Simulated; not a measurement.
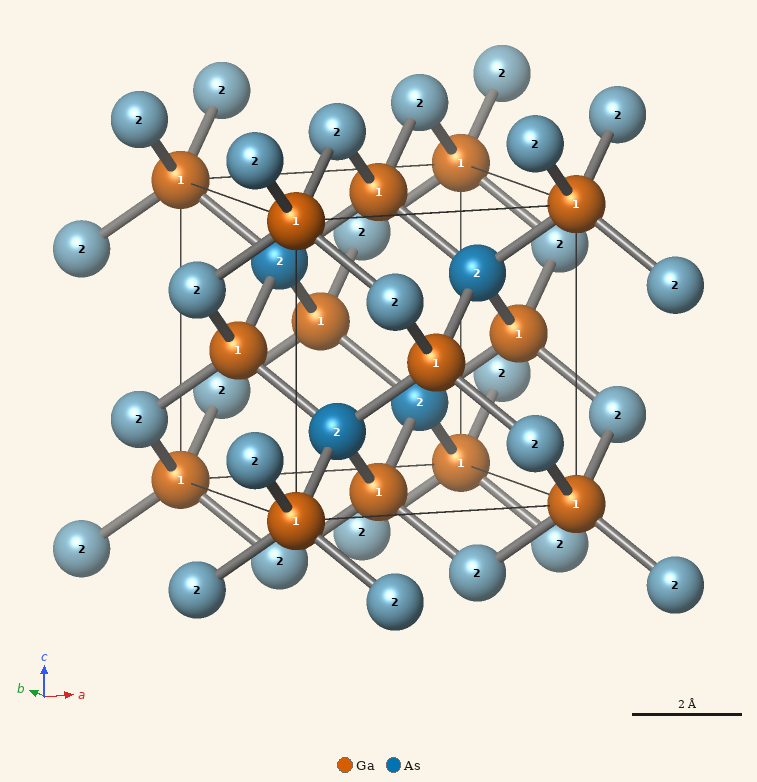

Figure 1. The structure as given in the input (ball-and-stick view of the cell 4 times as large as that of the calculation, set on its symmetry axes, seen slightly off an axis; neighbours outside the cell are drawn fainter; atoms are numbered from 1 in the order of the input).

**Geometry relaxation, with input and output: GaAs (part 1 of 2)**

- system: GaAs (F-43m, 2 atoms in the cell)
- method: DFT LDA, scalar-relativistic, plane waves, PAW, no spin polarisation

The structure derives from an entry of the Crystallography Open Database. It belongs to a series of runs on one base structure; here: relaxed at 25 GPa. Figures and captions count atoms from 1; the log counts them from 0 in places.

The input:
```yaml
crystal:
  lattice:
    - [0.0, 2.8015748656, 2.8015748656]
    - [2.8015748656, 0.0, 2.8015748656]
    - [2.8015748656, 2.8015748656, 0.0]
  atoms:
    - { symbol: Ga, position: [0.0, 0.0, 0.0] }
    - { symbol: As, position: [0.75, 0.75, 0.75] }
basis:
  ecutwfc: 420
kpoints:
  mp_grid: { grid: [12, 12, 12] }
hamiltonian:
  xc: lda
scf:
  occupations: { method: fixed }
output:
  forces: true
  stress: true
  eigenvalues: true
relax:
  adjacent_minimum: "off"
  f_tol: 0.001
  max_steps: 60
  cell: { stress_tol: 0.02, p_target: 25.0 }
```

Run as:
```bash
dft run input.yaml --threads 1 --pin off --max-ram 3072MiB --backend cpu --events-out ev --progress --plain --runs-dir out
```

What the program printed:
```
Engine: dft, x86_64-unknown-linux-gnu
Pseudopotentials: kind: paw
Pseudopotential: Ga, paw, valence charge 13, recommended cutoff 420 eV (normal), Ga.paw
Pseudopotential: As, paw, valence charge 15, recommended cutoff 420 eV (normal), As.paw
Functional definition: SPW92
  exchange = slater_x
  correlation = pw_c
Crystal: 2 atoms, lattice volume = 43.978 Å³
Basis set: ecut = 420 eV, 869 PW (Γ)
Bands: 18, of which v1, the nominal top of the filled ones, is band 14 counted from 1 (13 counted from 0)
Symmetry: 24 space group operations
Space group: F-43m (ITA 216), of the structure as read, at distance tolerance 3.5e-5 Å
k-points: 72 of 1728 (time reversal used)
Non-local potential: Ga, projectors of the file, l = 0: 2, l = 1: 2, l = 2: 3, l = 3: 1
Non-local potential: As, projectors of the file, l = 0: 2, l = 1: 2, l = 2: 3, l = 3: 1
PAW form: soft (Blöchl's): semilocal exchange-correlation on the pseudo side does not see the compensation charge
PAW frozen core: Ga, regenerated for the run's functional, and the local potential with it (the file was generated under x = pbe(κ = 0.804, μ = 0.2195149727645171), c = pbe(β = 0.06672455060314922))
PAW frozen core: As, regenerated for the run's functional, and the local potential with it (the file was generated under x = pbe(κ = 0.804, μ = 0.2195149727645171), c = pbe(β = 0.06672455060314922))
PAW one-centre angular grid: Ga, 590 points (default); XC on 64 Gauss nodes
PAW one-centre angular grid: As, 590 points (default); XC on 64 Gauss nodes
Initial density: superposition of atomic densities (neutral atoms: chi_scale 0, normalization atom), corrected by the library's trained network
Initial wavefunctions: pseudopotential atomic-orbital guess
Functional: x = slater, c = lda
SCF iter   1: F=—  HF=-8481.300779 eV  |F-HF|=—  |Δ(HF+E_count)|=         —  Δρ=5.20e-3  dr2=7.71e-3  ethr=1.77e-3  ⟨swp⟩=4.8  Hψ=5474  notcnv=0  defer=120
preconditioner: auto → none  [insulator: Δε(μ)=0.460 eV  Ē_g=15.597 eV  n_scr=14 (ndim 8)  ℏωp=23.8 eV  f_vac=0.078  ε∞_Penn≈3.3]
SCF iter   2: F=—  HF=-8481.297724 eV  |F-HF|=—  |Δ(HF+E_count)|=   3.05e-3  Δρ=2.58e-3  dr2=1.10e-3  ethr=2.75e-5  ⟨swp⟩=2.8  Hψ=2852  notcnv=0  defer=136
SCF iter   3: F=—  HF=-8481.297645 eV  |F-HF|=—  |Δ(HF+E_count)|=   7.90e-5  Δρ=7.21e-4  dr2=1.95e-4  ethr=3.93e-6  ⟨swp⟩=2.0  Hψ=2095  notcnv=0  defer=137
SCF iter   4: F=—  HF=-8481.297564 eV  |F-HF|=—  |Δ(HF+E_count)|=   8.11e-5  Δρ=2.67e-4  dr2=1.32e-5  ethr=6.98e-7  ⟨swp⟩=2.0  Hψ=2094  notcnv=0  defer=137
SCF iter   5: F=—  HF=-8481.297562 eV  |F-HF|=—  |Δ(HF+E_count)|=   2.08e-6  Δρ=1.62e-5  dr2=8.63e-8  ethr=4.72e-8  ⟨swp⟩=2.0  Hψ=1668  notcnv=0  defer=1
SCF iter   6: F=-8481.297562 eV  HF=-8481.297562 eV  |F-HF|=4.69e-9  |Δ(HF+E_count)|=   8.62e-9  Δρ=4.51e-6  dr2=4.72e-9  ethr=3.08e-10  ⟨swp⟩=4.8  Hψ=6323  notcnv=0
SCF 1 converged in 6 iterations: F = -8481.297562 eV  dr2 = 4.72e-9
  greatest PAW one-centre occupation: 0.999 electrons in one spin orbital (limit 2), on the As atom at site 1 (counted from 0), in its partial waves of l = 2
relax step   1: F+E_penalty+E_count = -8481.29756191 eV  Δ(F+E_penalty+E_count) = +0.000e0 eV  max|allowed force component| = 1.214e-16 eV/Å  Δτ_max = 0.0000 Å  P = +0.004 GPa  Ω = 43.978 Å³  (6 SCF iters, dr2 threshold 1.00e-7 eV, accepted)
Crystal: 2 atoms, lattice volume = 37.855 Å³
Basis set: ecut = 420 eV, 725 PW (Γ)
Initial density: handed on by an earlier stage of this run
Initial wavefunctions: those handed on with the density
iter 1 solved again at ethr=8.53e-5 eV; its pass at ethr=3.10e-3 eV (dr2=2.39e-2 eV) is discarded
SCF iter   1: F=—  HF=-8481.045914 eV  |F-HF|=—  |Δ(HF+E_count)|=         —  Δρ=7.36e-3  dr2=2.42e-2  ethr=8.53e-5  ⟨swp⟩=1.0  Hψ=6904  notcnv=0  defer=124
preconditioner: auto → none  [insulator: Δε(μ)=1.064 eV  Ē_g=16.420 eV  n_scr=14 (ndim 8)  ℏωp=25.6 eV  f_vac=0.011  ε∞_Penn≈3.4]
SCF iter   2: F=—  HF=-8481.038157 eV  |F-HF|=—  |Δ(HF+E_count)|=   7.76e-3  Δρ=3.13e-3  dr2=3.26e-3  ethr=8.53e-5  ⟨swp⟩=2.2  Hψ=1697  notcnv=0  defer=136
SCF iter   3: F=—  HF=-8481.037323 eV  |F-HF|=—  |Δ(HF+E_count)|=   8.34e-4  Δρ=5.83e-4  dr2=1.53e-4  ethr=1.16e-5  ⟨swp⟩=2.8  Hψ=2137  notcnv=0  defer=136
SCF iter   4: F=—  HF=-8481.037244 eV  |F-HF|=—  |Δ(HF+E_count)|=   7.90e-5  Δρ=2.24e-4  dr2=8.27e-6  ethr=5.46e-7  ⟨swp⟩=2.0  Hψ=2456  notcnv=0  defer=134
SCF iter   5: F=—  HF=-8481.037244 eV  |F-HF|=—  |Δ(HF+E_count)|=   2.46e-7  Δρ=6.56e-5  dr2=1.12e-6  ethr=2.95e-8  ⟨swp⟩=2.0  Hψ=1942  notcnv=0  defer=133
SCF iter   6: F=-8481.037244 eV  HF=-8481.037244 eV  |F-HF|=4.52e-9  |Δ(HF+E_count)|=   6.05e-7  Δρ=1.71e-5  dr2=4.44e-8  ethr=7.14e-10  ⟨swp⟩=7.4  Hψ=6851  notcnv=0
SCF 2 converged in 6 iterations: F = -8481.037244 eV  dr2 = 4.44e-8
relax step   2: F+E_penalty+E_count = -8481.03724375 eV  Δ(F+E_penalty+E_count) = +2.603e-1 eV  max|allowed force component| = 6.534e-17 eV/Å  Δτ_max = 0.0000 Å  P = +15.722 GPa  Ω = 37.855 Å³  energy of the carried Pulay correction = +1.259e-3 eV  (6 SCF iters, dr2 threshold 2.00e-7 eV, accepted)
Crystal: 2 atoms, lattice volume = 34.987 Å³
Basis set: ecut = 420 eV, 701 PW (Γ)
iter 1 solved again at ethr=2.84e-5 eV; its pass at ethr=3.10e-3 eV (dr2=7.94e-3 eV) is discarded
SCF iter   1: F=—  HF=-8480.651367 eV  |F-HF|=—  |Δ(HF+E_count)|=         —  Δρ=4.70e-3  dr2=8.03e-3  ethr=2.84e-5  ⟨swp⟩=1.5  Hψ=6924  notcnv=0  defer=132
preconditioner: auto → none  [insulator: Δε(μ)=0.824 eV  Ē_g=16.867 eV  n_scr=14 (ndim 8)  ℏωp=26.6 eV  f_vac=0.010  ε∞_Penn≈3.5]
SCF iter   2: F=—  HF=-8480.648626 eV  |F-HF|=—  |Δ(HF+E_count)|=   2.74e-3  Δρ=1.96e-3  dr2=1.09e-3  ethr=2.84e-5  ⟨swp⟩=2.3  Hψ=1736  notcnv=0  defer=135
SCF iter   3: F=—  HF=-8480.648311 eV  |F-HF|=—  |Δ(HF+E_count)|=   3.15e-4  Δρ=3.91e-4  dr2=6.21e-5  ethr=3.89e-6  ⟨swp⟩=2.8  Hψ=2228  notcnv=0  defer=135
SCF iter   4: F=—  HF=-8480.648275 eV  |F-HF|=—  |Δ(HF+E_count)|=   3.52e-5  Δρ=1.56e-4  dr2=3.60e-6  ethr=2.22e-7  ⟨swp⟩=2.0  Hψ=2448  notcnv=0  defer=131
SCF iter   5: F=—  HF=-8480.648275 eV  |F-HF|=—  |Δ(HF+E_count)|=   4.20e-7  Δρ=4.63e-5  dr2=4.02e-7  ethr=1.29e-8  ⟨swp⟩=2.0  Hψ=1939  notcnv=0  defer=124
SCF iter   6: F=-8480.648275 eV  HF=-8480.648275 eV  |F-HF|=6.92e-9  |Δ(HF+E_count)|=   2.47e-8  Δρ=1.12e-5  dr2=1.57e-8  ethr=7.14e-10  ⟨swp⟩=6.5  Hψ=6636  notcnv=0
SCF 3 converged in 6 iterations: F = -8480.648275 eV  dr2 = 1.57e-8
relax step   3: F+E_penalty+E_count = -8480.64827505 eV  Δ(F+E_penalty+E_count) = +3.890e-1 eV  max|allowed force component| = 3.759e-17 eV/Å  Δτ_max = 0.0000 Å  P = +28.625 GPa  Ω = 34.987 Å³  energy of the carried Pulay correction = +1.915e-3 eV  (6 SCF iters, dr2 threshold 2.00e-7 eV, accepted)
Crystal: 2 atoms, lattice volume = 35.748 Å³
iter 1 solved again at ethr=2.50e-6 eV; its pass at ethr=3.10e-3 eV (dr2=7.00e-4 eV) is discarded
SCF iter   1: F=—  HF=-8480.774829 eV  |F-HF|=—  |Δ(HF+E_count)|=         —  Δρ=1.36e-3  dr2=6.70e-4  ethr=2.50e-6  ⟨swp⟩=2.0  Hψ=6949  notcnv=0  defer=118
preconditioner: auto → none  [insulator: Δε(μ)=0.822 eV  Ē_g=16.738 eV  n_scr=14 (ndim 8)  ℏωp=26.3 eV  f_vac=0.029  ε∞_Penn≈3.5]
SCF iter   2: F=—  HF=-8480.774607 eV  |F-HF|=—  |Δ(HF+E_count)|=   2.23e-4  Δρ=5.58e-4  dr2=9.18e-5  ethr=2.39e-6  ⟨swp⟩=2.0  Hψ=1716  notcnv=0  defer=133
SCF iter   3: F=—  HF=-8480.774580 eV  |F-HF|=—  |Δ(HF+E_count)|=   2.72e-5  Δρ=1.28e-4  dr2=6.83e-6  ethr=3.28e-7  ⟨swp⟩=2.1  Hψ=2332  notcnv=0  defer=126
SCF iter   4: F=—  HF=-8480.774576 eV  |F-HF|=—  |Δ(HF+E_count)|=   3.92e-6  Δρ=4.77e-5  dr2=3.46e-7  ethr=2.44e-8  ⟨swp⟩=2.0  Hψ=2304  notcnv=0  defer=124
SCF iter   5: F=-8480.774576 eV  HF=-8480.774576 eV  |F-HF|=7.79e-9  |Δ(HF+E_count)|=   5.09e-8  Δρ=1.47e-5  dr2=3.89e-8  ethr=7.14e-10  ⟨swp⟩=6.3  Hψ=6573  notcnv=0
SCF 4 converged in 5 iterations: F = -8480.774576 eV  dr2 = 3.89e-8
relax step   4: F+E_penalty+E_count = -8480.77457560 eV  Δ(F+E_penalty+E_count) = -1.263e-1 eV  max|allowed force component| = 3.412e-17 eV/Å  Δτ_max = 0.0000 Å  P = +24.715 GPa  Ω = 35.748 Å³  energy of the carried Pulay correction = +1.737e-3 eV  (5 SCF iters, dr2 threshold 2.00e-7 eV, accepted)
Crystal: 2 atoms, lattice volume = 35.691 Å³
iter 1 solved again at ethr=1.19e-8 eV; its pass at ethr=3.10e-3 eV (dr2=3.33e-6 eV) is discarded
SCF iter   1: F=—  HF=-8480.765804 eV  |F-HF|=—  |Δ(HF+E_count)|=         —  Δρ=9.70e-5  dr2=3.46e-6  ethr=1.19e-8  ⟨swp⟩=2.0  Hψ=6468  notcnv=0
preconditioner: auto → none  [insulator: Δε(μ)=0.832 eV  Ē_g=16.745 eV  n_scr=14 (ndim 8)  ℏωp=26.4 eV  f_vac=0.026  ε∞_Penn≈3.5]
SCF iter   2: F=—  HF=-8480.765803 eV  |F-HF|=—  |Δ(HF+E_count)|=   1.29e-6  Δρ=4.10e-5  dr2=4.57e-7  ethr=1.19e-8  ⟨swp⟩=2.0  Hψ=1578  notcnv=0
SCF iter   3: F=-8480.765802 eV  HF=-8480.765802 eV  |F-HF|=3.41e-8  |Δ(HF+E_count)|=   1.64e-7  Δρ=6.82e-6  dr2=2.07e-8  ethr=7.14e-10  ⟨swp⟩=6.0  Hψ=6590  notcnv=0
SCF 5 converged in 3 iterations: F = -8480.765802 eV  dr2 = 2.07e-8
relax step   5: F+E_penalty+E_count = -8480.76580231 eV  Δ(F+E_penalty+E_count) = +8.773e-3 eV  max|allowed force component| = 3.012e-17 eV/Å  Δτ_max = 0.0000 Å  P = +24.992 GPa  Ω = 35.691 Å³  energy of the carried Pulay correction = +1.750e-3 eV  (3 SCF iters, dr2 threshold 2.00e-7 eV, accepted)
Initial wavefunctions: pseudopotential atomic-orbital guess (no wavefunctions were taken with the density)
iter 1 solved again at ethr=2.99e-8 eV; its pass at ethr=3.10e-3 eV (dr2=8.37e-6 eV) is discarded
SCF iter   1: F=—  HF=-8480.764389 eV  |F-HF|=—  |Δ(HF+E_count)|=         —  Δρ=1.75e-4  dr2=3.34e-6  ethr=2.99e-8  ⟨swp⟩=2.2  Hψ=8901  notcnv=0  defer=135
preconditioner: auto → none  [insulator: Δε(μ)=0.831 eV  Ē_g=16.745 eV  n_scr=14 (ndim 8)  ℏωp=26.4 eV  f_vac=0.024  ε∞_Penn≈3.5]
SCF iter   2: F=—  HF=-8480.764388 eV  |F-HF|=—  |Δ(HF+E_count)|=   8.92e-7  Δρ=1.32e-4  dr2=2.48e-6  ethr=1.19e-8  ⟨swp⟩=2.0  Hψ=2118  notcnv=0  defer=30
SCF iter   3: F=—  HF=-8480.764387 eV  |F-HF|=—  |Δ(HF+E_count)|=   1.17e-6  Δρ=2.24e-5  dr2=9.83e-8  ethr=8.85e-9  ⟨swp⟩=2.0  Hψ=1853  notcnv=0  defer=5
SCF iter   4: F=—  HF=-8480.764387 eV  |F-HF|=—  |Δ(HF+E_count)|=   2.11e-7  Δρ=8.33e-6  dr2=1.40e-8  ethr=3.51e-10  ⟨swp⟩=2.0  Hψ=2304  notcnv=0  defer=5
SCF iter   5: F=—  HF=-8480.764387 eV  |F-HF|=—  |Δ(HF+E_count)|=   5.77e-9  Δρ=2.13e-6  dr2=5.89e-10  ethr=4.99e-11  ⟨swp⟩=2.0  Hψ=2298  notcnv=0  defer=5
SCF iter   6: F=—  HF=-8480.764387 eV  |F-HF|=—  |Δ(HF+E_count)|=  1.09e-10  Δρ=3.70e-7  dr2=1.13e-11  ethr=2.10e-12  ⟨swp⟩=3.0  Hψ=2326  notcnv=0  defer=5
SCF iter   7: F=-8480.764387 eV  HF=-8480.764387 eV  |F-HF|=3.64e-12  |Δ(HF+E_count)|=  1.09e-11  Δρ=5.09e-8  dr2=2.62e-13  ethr=1.00e-12  ⟨swp⟩=6.2  Hψ=6108  notcnv=0
SCF 6 converged in 7 iterations: F = -8480.764387 eV  dr2 = 2.62e-13
relax step   6: F+E_penalty+E_count = -8480.76438678 eV  Δ(F+E_penalty+E_count) = +1.416e-3 eV  max|allowed force component| = 5.262e-17 eV/Å  Δτ_max = 0.0000 Å  P = +24.975 GPa  Ω = 35.691 Å³  stress off target by 2.54e-2 GPa  SCF on the basis re-selected at this cell (its energy is not comparable with the rows above)  (7 SCF iters)
basis re-selected at this cell: Δ(F+E_penalty+E_count) = +1.416e-3 eV, ΔP = -0.017 GPa vs the last step (what re-selecting the basis moved, of the pressure what is left beyond the Pulay correction that the steps carried, after the strain that the cell walked since its last selection, with what the two solves' SCF thresholds leave and, on support functions, any second-order correction that the steps lacked; it is no measure of the basis error at this ecutwfc). The dense FFT grid was sized anew with the basis: this SCF ran on 25×25×25 points, the steps before it on 27×27×27, so part of this shift can come from that change (see relax.cell in the input reference). This SCF's stress stands 2.54e-2 GPa from its target on what of the cell is left free (relax.cell.stress_tol is 2.00e-2 GPa) and its largest allowed force component is 5.26e-17 eV/Å (relax.f_tol is 1.00e-3 eV/Å): not within both, so this SCF does not close the relaxation
Crystal: 2 atoms, lattice volume = 35.686 Å³
iter 1 solved again at ethr=9.99e-11 eV; its pass at ethr=3.10e-3 eV (dr2=2.80e-8 eV) is discarded
```

The LDA cell relaxation behind this (2 atoms in its input) took 38 s of wall time on one thread of Intel Xeon 6975P-C (Granite Rapids), with a peak memory of 0.43 GiB. The host was shared with other jobs. The program was a development build.
